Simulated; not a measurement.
# Run report: Mo$_{2}$Si$_{4}$O, geometry relaxation (part 1 of 2)

System: Mo$_{2}$Si$_{4}$O (slab, 7 atoms in the cell).
Method: DFT PBE, scalar-relativistic, plane waves, PAW, PAW set soft_1, no spin polarisation.

The structure derives from an entry of the Crystallography Open Database. The input holds or restrains some coordinates. Forces given for the steps count only the free coordinates. Figures and captions count atoms from 1; the log counts them from 0 in places.

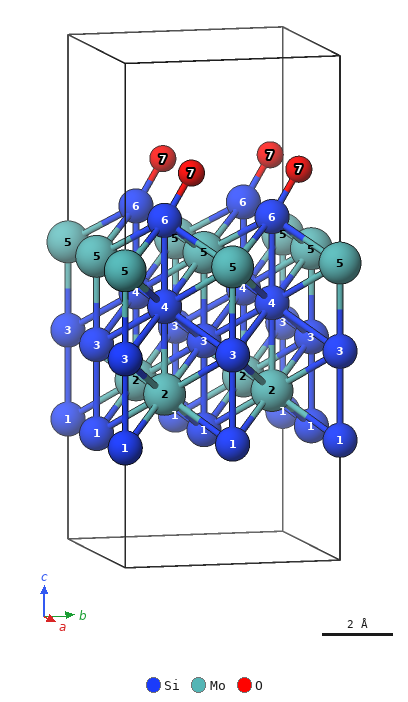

Fig. 1: The input geometry (ball-and-stick view of the 2 × 2 repeat of the cell, with the vacuum cut short, seen slightly off an axis; atoms are numbered from 1 in the order of the input). An atom can appear more than once, as a periodic image.

**Results in brief**

```json
{"quantity": "outcome", "value": "converged under the restraints of the input"}
{"quantity": "electrons treated", "value": "50"}
{"quantity": "free energy", "value": "−13022.3576 eV"}
{"quantity": "work function, top face", "value": "8.58 eV"}
{"quantity": "work function, bottom face", "value": "4.56 eV"}
{"quantity": "Fermi energy", "value": "1.731 eV"}
{"quantity": "gap on the k-point mesh", "value": "none (metallic)"}
{"quantity": "final volume", "value": "226.42 Å³"}
{"quantity": "work function (upper face)", "value": "8.58 eV"}
{"quantity": "largest force (length of the vector) at the end, held atoms and coordinates included", "value": "1.386 eV/Å"}
{"quantity": "hardware", "value": "1 thread of Arm Neoverse V1, 24 GiB of memory available, shared host"}
{"quantity": "wall time", "value": "67 s"}
{"quantity": "peak memory", "value": "0.47 GiB"}
```

**Input file**
```yaml
crystal:
  lattice:
    - [3.2169717406, 0.0, 0.0]
    - [0.0, 3.2169717406, 0.0]
    - [0.0, 0.0, 21.8787970309]
  atoms:
    - { symbol: Si, position: [0.0, 0.0, 0.1828254083] }
    - { symbol: Mo, position: [0.5, 0.5, 0.2421667771] }
    - { symbol: Si, position: [0.0, 0.0, 0.301508146] }
    - { symbol: Si, position: [0.5, 0.5, 0.359365994] }
    - { symbol: Mo, position: [0.0, 0.0, 0.4192862009] }
    - { symbol: Si, position: [0.5, 0.5, 0.4743769512] }
    - { symbol: O, position: [0.5, 0.75, 0.5362375669] }
basis:
  ecutwfc: 420
kpoints:
  mp_grid: { grid: [8, 8, 1] }
hamiltonian:
  xc: pbe
  pseudopotentials: { kind: paw, paw: { folder: soft_1 } }
scf:
  occupations: { method: gaussian, width: 0.1 }
output:
  forces: true
  eigenvalues: true
relax:
  adjacent_minimum: "off"
  f_tol: 0.025
  max_steps: 16
  constraints: [{ sites: [0, 1, 2, 3, 4, 5] }, { sites: [6], fix: xy }]
efield:
  axis: 3
  dipole_correction: true
  ramp_width: 0.04
```

Run as:
```bash
dft run input.yaml --threads 1 --pin off --max-ram 3072MiB --backend cpu --events-out ev --progress --plain --runs-dir out
```

**What the program printed**
```
Engine: dft, aarch64-unknown-linux-gnu
Pseudopotentials: kind: paw
Pseudopotential: Si, paw, valence charge 4, recommended cutoff 420 eV (normal), [file]
Pseudopotential: Mo, paw, valence charge 14, recommended cutoff 420 eV (normal), [file]
Pseudopotential: O, paw, valence charge 6, recommended cutoff 420 eV (normal), [file]
Functional definition: PBE
  parameter kappa = 0.804
  parameter beta = 0.06672455060314922
  exchange = pbe_x(kappa = kappa, mu = beta*pi^2/3)
  correlation = pbe_c(beta = beta)
Crystal: 7 atoms, lattice volume = 226.422 Å³
Basis set: ecut = 420 eV, 4441 PW (Γ), exchange–correlation on 48×48×300 points (8 copies of the dense FFT grid, shifted against one another)
Bands: 32, of which v1, the nominal top of the filled ones, is band 25 counted from 1 (24 counted from 0)
Symmetry: 2 space group operations
Space group: Pm (ITA 6), of the structure as read, at distance tolerance 6.1e-5 Å
k-points: 25 of 64 (time reversal used)
Non-local potential: Si, projectors of the file, l = 0: 2, l = 1: 2, l = 2: 1
Non-local potential: Mo, projectors of the file, l = 0: 3, l = 1: 2, l = 2: 2, l = 3: 1
Non-local potential: O, projectors of the file, l = 0: 2, l = 1: 2, l = 2: 1
PAW form: soft (Blöchl's): semilocal exchange-correlation on the pseudo side does not see the compensation charge
PAW one-centre angular grid: Si, 110 points (default); XC on 64 Gauss nodes
PAW one-centre angular grid: Mo, 590 points (default); XC on 64 Gauss nodes
PAW one-centre angular grid: O, 110 points (default); XC on 64 Gauss nodes
Initial density: superposition of atomic densities (neutral atoms: chi_scale 0, normalization atom)
Initial wavefunctions: pseudopotential atomic-orbital guess
Functional: x = pbe(κ = 0.804, μ = 0.2195149727645171), c = pbe(β = 0.06672455060314922)
SCF iter   1: F=—  HF=-13026.958129 eV  |F-HF|=—  |Δ(HF+E_count)|=         —  Δρ=7.80e-2  dr2=3.14e1  ethr=3.10e-3  p=0.000 e·Å  D=6.83e-7 V/Å  ΔV_dip=-0.00 eV  dr2_dipole=1.06e1  V_vac-E_F(+/−)=6.89/6.89 eV  ⟨swp⟩=11.4  Hψ=5391  notcnv=0
efield: sawtooth ramp at fractional position 0.8395 (placed from the atoms, in the widest stretch of the axis that holds none; the zero of the levels goes with the place), width 0.0400; the density the first Hamiltonian is built on has a dipole p = 0.000 e·Å; the dipole correction subtracts the counter field D = 6.83e-7 V/Å, which shifts the + side's vacuum level by -0.00 eV against the − side's; the planar-averaged density in the ramp window peaks in size at 1.9e-6 e/Å³
preconditioner: auto → LDOS  [metal: Δε(μ)=0.050 eV  Ē_g=7.230 eV  σ=0.100 eV  W_gap=0.28  n_scr=34 (ndim 8)  ℏωp=14.0 eV  f_vac=0.506  D(μ)=3.48/eV (n_scr^D=10)  β→1.0]
SCF iter   2: F=—  HF=-13024.803584 eV  |F-HF|=—  |Δ(HF+E_count)|=    2.15e0  Δρ=9.93e-2  dr2=7.04e1  ethr=3.10e-3  p=-0.306 e·Å  D=-2.45e-1 V/Å  ΔV_dip=5.35 eV  dr2_dipole=3.23e1  V_vac-E_F(+/−)=8.54/3.18 eV  ⟨swp⟩=5.2  Hψ=2504  notcnv=0  defer=44  recentre
SCF iter   3: F=—  HF=-13023.066960 eV  |F-HF|=—  |Δ(HF+E_count)|=    1.74e0  Δρ=3.14e-2  dr2=8.62e0  ethr=3.10e-3  p=-0.098 e·Å  D=-7.86e-2 V/Å  ΔV_dip=1.72 eV  dr2_dipole=4.08e0  V_vac-E_F(+/−)=7.27/5.55 eV  ⟨swp⟩=4.6  Hψ=2326  notcnv=0  defer=36
SCF iter   4: F=—  HF=-13022.474937 eV  |F-HF|=—  |Δ(HF+E_count)|=   5.92e-1  Δρ=1.34e-2  dr2=1.38e0  ethr=3.10e-3  p=-0.170 e·Å  D=-1.36e-1 V/Å  ΔV_dip=2.97 eV  dr2_dipole=5.60e-1  V_vac-E_F(+/−)=7.81/4.84 eV  ⟨swp⟩=2.2  Hψ=1159  notcnv=0  defer=37
SCF iter   5: F=—  HF=-13022.352023 eV  |F-HF|=—  |Δ(HF+E_count)|=   1.23e-1  Δρ=2.39e-3  dr2=6.69e-2  ethr=2.75e-3  p=-0.223 e·Å  D=-1.78e-1 V/Å  ΔV_dip=3.90 eV  dr2_dipole=2.75e-2  V_vac-E_F(+/−)=8.52/4.62 eV  ⟨swp⟩=2.0  Hψ=966  notcnv=0  defer=38
SCF iter   6: F=—  HF=-13022.355808 eV  |F-HF|=—  |Δ(HF+E_count)|=   3.78e-3  Δρ=1.09e-3  dr2=4.59e-3  ethr=1.34e-4  p=-0.229 e·Å  D=-1.83e-1 V/Å  ΔV_dip=4.01 eV  dr2_dipole=6.48e-4  V_vac-E_F(+/−)=8.57/4.56 eV  ⟨swp⟩=2.6  Hψ=1390  notcnv=0  defer=37
SCF iter   7: F=—  HF=-13022.355194 eV  |F-HF|=—  |Δ(HF+E_count)|=   6.14e-4  Δρ=3.08e-4  dr2=5.24e-4  ethr=9.18e-6  p=-0.230 e·Å  D=-1.84e-1 V/Å  ΔV_dip=4.03 eV  dr2_dipole=8.91e-6  V_vac-E_F(+/−)=8.59/4.56 eV  ⟨swp⟩=2.8  Hψ=1373  notcnv=0  defer=37
SCF iter   8: F=—  HF=-13022.355145 eV  |F-HF|=—  |Δ(HF+E_count)|=   4.91e-5  Δρ=9.38e-5  dr2=1.38e-4  ethr=1.05e-6  p=-0.232 e·Å  D=-1.85e-1 V/Å  ΔV_dip=4.05 eV  dr2_dipole=4.47e-5  V_vac-E_F(+/−)=8.61/4.56 eV  ⟨swp⟩=2.6  Hψ=1407  notcnv=0  defer=37
SCF iter   9: F=—  HF=-13022.355144 eV  |F-HF|=—  |Δ(HF+E_count)|=   1.57e-6  Δρ=4.82e-5  dr2=4.22e-5  ethr=2.77e-7  p=-0.232 e·Å  D=-1.85e-1 V/Å  ΔV_dip=4.05 eV  dr2_dipole=1.79e-5  V_vac-E_F(+/−)=8.61/4.55 eV  ⟨swp⟩=1.9  Hψ=1029  notcnv=0  defer=37
SCF iter  10: F=-13022.355141 eV  HF=-13022.355143 eV  |F-HF|=2.28e-6  |Δ(HF+E_count)|=   4.90e-7  Δρ=1.04e-5  dr2=1.84e-6  ethr=3.12e-8  p=-0.232 e·Å  D=-1.85e-1 V/Å  ΔV_dip=4.05 eV  dr2_dipole=8.93e-7  V_vac-E_F(+/−)=8.60/4.56 eV  ⟨swp⟩=16.9  Hψ=4968  notcnv=0
SCF 1 converged in 10 iterations: F = -13022.355141 eV  dr2 = 1.84e-6
  greatest PAW one-centre occupation: 0.999 electrons in one spin orbital (limit 2), on the Mo atom at site 4 (counted from 0), in its partial waves of l = 0
relax step   1: F+E_penalty+E_count = -13022.35514080 eV  Δ(F+E_penalty+E_count) = +0.000e0 eV  max|allowed force component| = 3.954e-1 eV/Å  Δτ_max = 0.0000 Å  (10 SCF iters, dr2 threshold 1.56e-5 eV, accepted)
Initial density: handed on by an earlier stage of this run
Initial wavefunctions: those handed on with the density
iter 1 solved again at ethr=1.79e-6 eV; its pass at ethr=3.10e-3 eV (dr2=8.96e-4 eV) is discarded
SCF iter   1: F=—  HF=-13022.356976 eV  |F-HF|=—  |Δ(HF+E_count)|=         —  Δρ=5.31e-4  dr2=8.07e-4  ethr=1.79e-6  p=-0.232 e·Å  D=-1.85e-1 V/Å  ΔV_dip=4.05 eV  dr2_dipole=1.28e-4  V_vac-E_F(+/−)=8.61/4.56 eV  ⟨swp⟩=2.0  Hψ=2586  notcnv=0
efield: sawtooth ramp at fractional position 0.8395 (handed on by an earlier solve), width 0.0400; the density the first Hamiltonian is built on has a dipole p = -0.232 e·Å; the dipole correction subtracts the counter field D = -1.85e-1 V/Å, which shifts the + side's vacuum level by +4.05 eV against the − side's; the planar-averaged density in the ramp window peaks in size at 1.5e-6 e/Å³
preconditioner: auto → LDOS  [metal: Δε(μ)=0.048 eV  Ē_g=7.144 eV  σ=0.100 eV  W_gap=0.25  n_scr=34 (ndim 8)  ℏωp=14.4 eV  f_vac=0.518  D(μ)=2.66/eV (n_scr^D=10)  β→1.0]
SCF iter   2: F=—  HF=-13022.356921 eV  |F-HF|=—  |Δ(HF+E_count)|=   5.52e-5  Δρ=4.25e-4  dr2=4.06e-4  ethr=1.61e-6  p=-0.230 e·Å  D=-1.84e-1 V/Å  ΔV_dip=4.02 eV  dr2_dipole=3.02e-5  V_vac-E_F(+/−)=8.58/4.56 eV  ⟨swp⟩=2.8  Hψ=1226  notcnv=0
SCF iter   3: F=—  HF=-13022.356886 eV  |F-HF|=—  |Δ(HF+E_count)|=   3.47e-5  Δρ=6.07e-5  dr2=9.87e-6  ethr=8.12e-7  p=-0.231 e·Å  D=-1.84e-1 V/Å  ΔV_dip=4.04 eV  dr2_dipole=3.25e-8  V_vac-E_F(+/−)=8.59/4.56 eV  ⟨swp⟩=2.0  Hψ=1164  notcnv=0
SCF iter   4: F=-13022.356885 eV  HF=-13022.356884 eV  |F-HF|=4.25e-7  |Δ(HF+E_count)|=   1.66e-6  Δρ=1.04e-5  dr2=3.50e-7  ethr=1.95e-8  p=-0.231 e·Å  D=-1.84e-1 V/Å  ΔV_dip=4.04 eV  dr2_dipole=1.50e-8  V_vac-E_F(+/−)=8.59/4.56 eV  ⟨swp⟩=11.3  Hψ=4137  notcnv=0
SCF 2 converged in 4 iterations: F = -13022.356885 eV  dr2 = 3.50e-7
relax step   2: F+E_penalty+E_count = -13022.35688489 eV  Δ(F+E_penalty+E_count) = -1.744e-3 eV  max|allowed force component| = 2.161e-1 eV/Å  Δτ_max = 0.0057 Å  (4 SCF iters, dr2 threshold 9.77e-6 eV, accepted)
SCF iter   1: F=—  HF=-13022.357734 eV  |F-HF|=—  |Δ(HF+E_count)|=         —  Δρ=6.42e-4  dr2=1.21e-3  ethr=2.31e-5  p=-0.231 e·Å  D=-1.84e-1 V/Å  ΔV_dip=4.04 eV  dr2_dipole=2.05e-4  V_vac-E_F(+/−)=8.59/4.56 eV  ⟨swp⟩=2.0  Hψ=1579  notcnv=0
efield: sawtooth ramp at fractional position 0.8395 (handed on by an earlier solve), width 0.0400; the density the first Hamiltonian is built on has a dipole p = -0.231 e·Å; the dipole correction subtracts the counter field D = -1.84e-1 V/Å, which shifts the + side's vacuum level by +4.04 eV against the − side's; the planar-averaged density in the ramp window peaks in size at 1.4e-6 e/Å³
preconditioner: auto → LDOS  [metal: Δε(μ)=0.047 eV  Ē_g=7.152 eV  σ=0.100 eV  W_gap=0.25  n_scr=34 (ndim 8)  ℏωp=14.4 eV  f_vac=0.518  D(μ)=2.65/eV (n_scr^D=10)  β→1.0]
SCF iter   2: F=—  HF=-13022.357668 eV  |F-HF|=—  |Δ(HF+E_count)|=   6.61e-5  Δρ=5.25e-4  dr2=6.39e-4  ethr=2.42e-6  p=-0.229 e·Å  D=-1.83e-1 V/Å  ΔV_dip=4.00 eV  dr2_dipole=5.50e-5  V_vac-E_F(+/−)=8.56/4.56 eV  ⟨swp⟩=2.9  Hψ=1501  notcnv=0
SCF iter   3: F=—  HF=-13022.357610 eV  |F-HF|=—  |Δ(HF+E_count)|=   5.83e-5  Δρ=7.30e-5  dr2=1.32e-5  ethr=1.28e-6  p=-0.230 e·Å  D=-1.84e-1 V/Å  ΔV_dip=4.02 eV  dr2_dipole=2.38e-8  V_vac-E_F(+/−)=8.58/4.56 eV  ⟨swp⟩=2.0  Hψ=1165  notcnv=0
SCF iter   4: F=-13022.357608 eV  HF=-13022.357607 eV  |F-HF|=4.39e-7  |Δ(HF+E_count)|=   2.32e-6  Δρ=1.28e-5  dr2=5.62e-7  ethr=5.84e-9  p=-0.230 e·Å  D=-1.84e-1 V/Å  ΔV_dip=4.02 eV  dr2_dipole=4.00e-8  V_vac-E_F(+/−)=8.57/4.56 eV  ⟨swp⟩=12.6  Hψ=4683  notcnv=0
SCF 3 converged in 4 iterations: F = -13022.357608 eV  dr2 = 5.62e-7
relax step   3: F+E_penalty+E_count = -13022.35760762 eV  Δ(F+E_penalty+E_count) = -7.227e-4 eV  max|allowed force component| = 4.933e-3 eV/Å  Δτ_max = 0.0068 Å  (4 SCF iters, dr2 threshold 2.92e-6 eV, accepted)
iter 1 solved again at ethr=1.11e-9 eV; its pass at ethr=3.10e-3 eV (dr2=5.57e-7 eV) is discarded
```
